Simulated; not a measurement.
# Run report: PbF2, single-point calculation

- system: PbF2 (3 atoms in the cell)
- method: DFT, PBE, plane waves, PAW, no spin polarisation

The structure derives from an entry of the Crystallography Open Database.

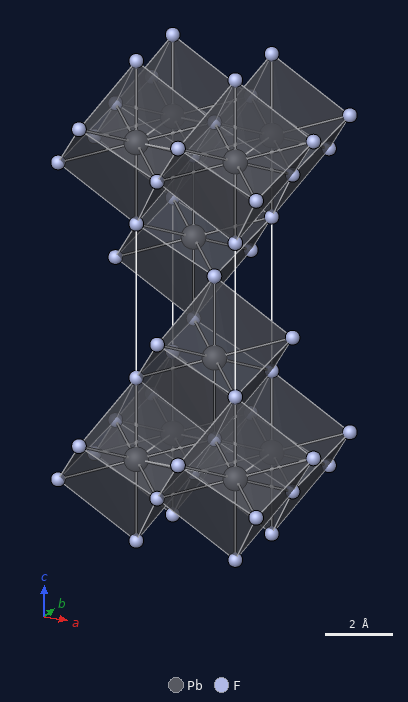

**Figure 1.** The structure as given in the input (polyhedral view of the cell 3 times as large as that of the calculation, set on its symmetry axes, seen slightly off an axis; polyhedra are completed across the faces of the cell).

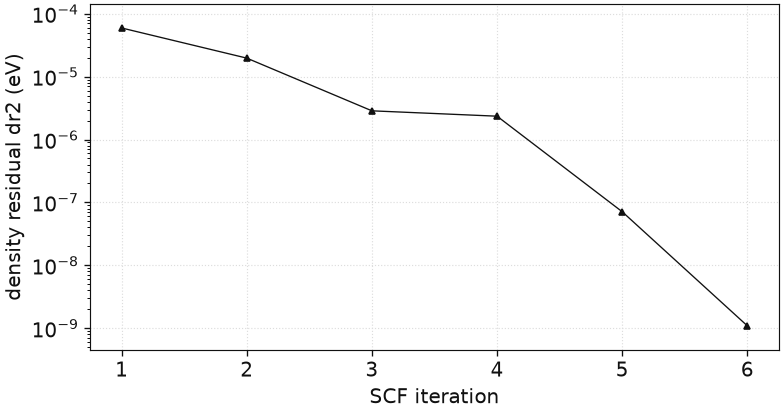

**Figure 2.** Convergence of the self-consistent field: density residual dr2 against the SCF iteration. The residual falls at every step.

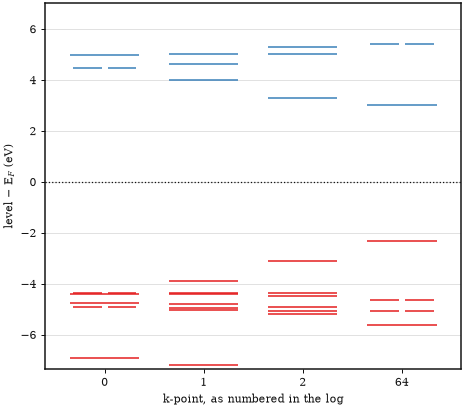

**Figure 3.** Kohn–Sham levels near the Fermi level (dotted) at the few k-points that the log prints; levels within 0.02 eV of each other stand side by side. Among these points the highest filled and lowest empty levels are 5.34 eV apart; the gap on the full mesh, 4.40 eV, has an edge at a point that isn't printed.

The input and output of the run follow.

## The input
```yaml
crystal:
  lattice:
    - [-0.118794, 2.874399021, 2.874399021]
    - [2.874399021, -0.118794, 2.874399021]
    - [2.874399021, 2.874399021, -0.118794]
  atoms:
    - { symbol: Pb, position: [0.0, 0.0, 0.0] }
    - { symbol: F, position: [0.2571428535, 0.2571428535, 0.2571428535] }
    - { symbol: F, position: [0.7428571465, 0.7428571465, 0.7428571465] }
basis:
  ecutwfc: 420
  ecutrho_ratio: 4
kpoints:
  mp_grid: { grid: [8, 8, 8] }
hamiltonian:
  xc: pbe
scf:
  occupations: { method: gaussian, width: 0.02 }
output:
  forces: true
  eigenvalues: true
  stress: true
```

Launched with:
```bash
dft run input.yaml --threads 1 --pin off --max-ram 1331MiB --backend cpu --events-out ev --progress --plain --runs-dir out
```

## The program's output
```
Engine: dft, aarch64-unknown-linux-gnu
Pseudopotentials: kind: paw
Pseudopotential: Pb, paw, valence charge 14, recommended cutoff 420 eV (normal), Pb.paw
Pseudopotential: F, paw, valence charge 7, recommended cutoff 420 eV (normal), F.paw
Functional definition: PBE
  parameter kappa = 0.804
  parameter beta = 0.06672455060314922
  exchange = pbe_x(kappa = kappa, mu = beta*pi^2/3)
  correlation = pbe_c(beta = beta)
Crystal: 3 atoms, lattice volume = 50.440 Å³
Basis set: ecut = 420 eV, 983 PW (Γ), exchange–correlation on 60×60×60 points (8 copies of the dense FFT grid, shifted against one another)
Bands: 18, of which v1, the nominal top of the filled ones, is band 14 counted from 1 (13 counted from 0)
Symmetry: 12 space group operations
Space group: R-3m (ITA 166), of the structure as read, at distance tolerance 3.7e-5 Å
k-points: 65 of 512
Non-local potential: Pb, projectors of the file, l = 0: 2, l = 1: 2, l = 2: 2, l = 3: 2
Non-local potential: F, projectors of the file, l = 0: 2, l = 1: 2, l = 2: 1
PAW form: soft (Blöchl's): semilocal exchange-correlation on the pseudo side does not see the compensation charge
PAW one-centre angular grid: Pb, 590 points (default); XC on 64 Gauss nodes
PAW one-centre angular grid: F, 110 points (default); XC on 64 Gauss nodes
Initial density: superposition of atomic densities (neutral atoms: chi_scale 0, normalization atom), corrected by the library's trained network
Initial wavefunctions: pseudopotential atomic-orbital guess
Functional: x = pbe(κ = 0.804, μ = 0.2195149727645171), c = pbe(β = 0.06672455060314922)
SCF iter   1: F=—  HF=-13524.638698 eV  |F-HF|=—  |Δ(HF+E_count)|=         —  Δρ=5.24e-4  dr2=5.94e-5  ethr=1.77e-3  ⟨swp⟩=6.0  Hψ=5738  notcnv=0
preconditioner: auto → none  [insulator: Δε(μ)=4.396 eV  Ē_g=17.339 eV  σ=0.020 eV  W_gap=1.00  n_scr=14 (ndim 8)  ℏωp=27.7 eV  f_vac=0.125  D(μ)=0.00/eV (n_scr^D=0)  ε∞_Penn≈3.5]
SCF iter   2: F=—  HF=-13524.638343 eV  |F-HF|=—  |Δ(HF+E_count)|=   3.55e-4  Δρ=3.28e-4  dr2=1.97e-5  ethr=2.12e-7  ⟨swp⟩=3.4  Hψ=3514  notcnv=0
SCF iter   3: F=—  HF=-13524.638410 eV  |F-HF|=—  |Δ(HF+E_count)|=   6.66e-5  Δρ=1.13e-4  dr2=2.86e-6  ethr=7.03e-8  ⟨swp⟩=2.0  Hψ=1950  notcnv=0
SCF iter   4: F=—  HF=-13524.638423 eV  |F-HF|=—  |Δ(HF+E_count)|=   1.36e-5  Δρ=8.55e-5  dr2=2.35e-6  ethr=1.02e-8  ⟨swp⟩=2.0  Hψ=2080  notcnv=0
iter 5 did not close the SCF: its close was put off for the readings that it lacked (scf_convergence_deferred on its scf_iter line)
SCF iter   5: F=-13524.638423 eV  HF=-13524.638423 eV  |F-HF|=7.88e-9  |Δ(HF+E_count)|=   4.66e-7  Δρ=1.52e-5  dr2=7.11e-8  ethr=8.38e-9  ⟨swp⟩=2.0  Hψ=2028  notcnv=0
SCF iter   6: F=-13524.638423 eV  HF=-13524.638423 eV  |F-HF|=1.76e-9  |Δ(HF+E_count)|=   3.88e-8  Δρ=2.07e-6  dr2=1.09e-9  ethr=2.54e-10  ⟨swp⟩=2.2  Hψ=4507  notcnv=0
SCF 1 converged in 6 iterations: F = -13524.638423 eV  dr2 = 1.09e-9
  greatest PAW one-centre occupation: 0.984 electrons in one spin orbital (limit 2), on the Pb atom at site 0 (counted from 0), in its partial waves of l = 2
SCF converged after 6 iterations
Free energy (F): -13524.638423 eV
Harris-Foulkes:  -13524.638423 eV  (|F-HF|=1.76e-9)
Internal energy: -13524.638423 eV  (E = F + TS)
E sigma→0 (E₀):  -13524.638423 eV
Fermi energy:    7.715634 eV
--- Per-component energies (eV) ---
  E_band       = -112.867058
  E_kinetic    = 699.769072
  E_local      = -2216.820093  (includes V_loc(G=0)·N_el)
  E_nonlocal   = 497.120309
  E_hartree    = 852.294784
  E_xc         = -382.232145
  E_vxc        = -338.934795  (∫ρ·V_xc dr)
  E_paw        = -10801.803514  (= ΣΔE_a)
  E_vpaw       = -458.596237  (= ΣTr[D̂ρ^β])
  E_aug_tail   = 0.004140  (compensation charges beyond the density's cutoff)
  E_ewald      = -2172.970977
  E_smearing   = -0.000000  (= −TS)
  E_closure    = 0.000000  (closes the sum)
  Σ components = -13524.638423   (vs F -13524.638423, Δ=0.00e0)
--- Forces (eV/Å), atoms counted from 1 ---
  atom   1  Pb     0.00000000     0.00000000     0.00000000
  atom   2  F     -0.03160738    -0.03160738    -0.03160738
  atom   3  F      0.03160738     0.03160738     0.03160738
  max |Σ_I F_I| component: 1.39e-17 eV/Å
--- Stress (GPa, compression-positive) ---
        5.235089       0.642943       0.642943
        0.642943       5.235089       0.642943
        0.642943       0.642943       5.235089
  P = ⅓ Tr σ = 5.2351 GPa (52.351 kbar)
--- Band table (eV; the first three rows and the last of 65) ---
  k-point 0: bands = ["-15.8315", "-15.1537", "-8.9775", "-8.9775", "-8.9708", "-8.9014", "-8.9014", "0.8131", "2.7985", "2.7985", "2.9746", "3.3063", "3.3680", "3.3680", "12.1771", "12.1771", "12.6890", "16.2839"]
  k-point 1: bands = ["-15.7992", "-15.1833", "-8.9723", "-8.9642", "-8.9430", "-8.9008", "-8.8997", "0.5098", "2.6869", "2.7531", "2.9149", "3.2957", "3.3595", "3.8202", "11.7117", "12.3319", "12.7421", "17.1682"]
  k-point 2: bands = ["-15.7134", "-15.2607", "-8.9642", "-8.9520", "-8.8986", "-8.8949", "-8.8551", "-0.0395", "2.5288", "2.6482", "2.8114", "3.2407", "3.3362", "4.6082", "10.9885", "12.7215", "12.9896", "18.4665"]
  k-point 64: bands = ["-15.5662", "-15.3822", "-8.9476", "-8.9476", "-8.8706", "-8.8706", "-8.7150", "-0.3955", "2.0903", "2.6351", "2.6351", "3.0688", "3.0688", "5.3837", "10.7204", "13.1201", "13.1201", "18.7044"]
```

## Key numbers

```json
{"quantity": "outcome", "value": "converged"}
{"quantity": "space group (tolerance 0.01 Å)", "value": "R-3m (166)"}
{"quantity": "electrons treated", "value": "28"}
{"quantity": "free energy", "value": "−13524.6384 eV"}
{"quantity": "Fermi energy", "value": "7.716 eV"}
{"quantity": "gap on the k-point mesh", "value": "4.40 eV"}
{"quantity": "pressure", "value": "5.24 GPa"}
{"quantity": "largest force (length of the vector)", "value": "0.055 eV/Å"}
{"quantity": "hardware", "value": "1 thread of an Arm (aarch64) CPU, shared host"}
{"quantity": "wall time", "value": "3.2 s"}
{"quantity": "peak memory", "value": "0.33 GiB"}
```

## Remarks

Settings chosen away from the usual ones: basis.ecutrho_ratio set to 4. Spin–orbit coupling is left out, which matters for Pb. The cell is under a pressure of 5.2 GPa at this level, so it is not at its equilibrium volume.
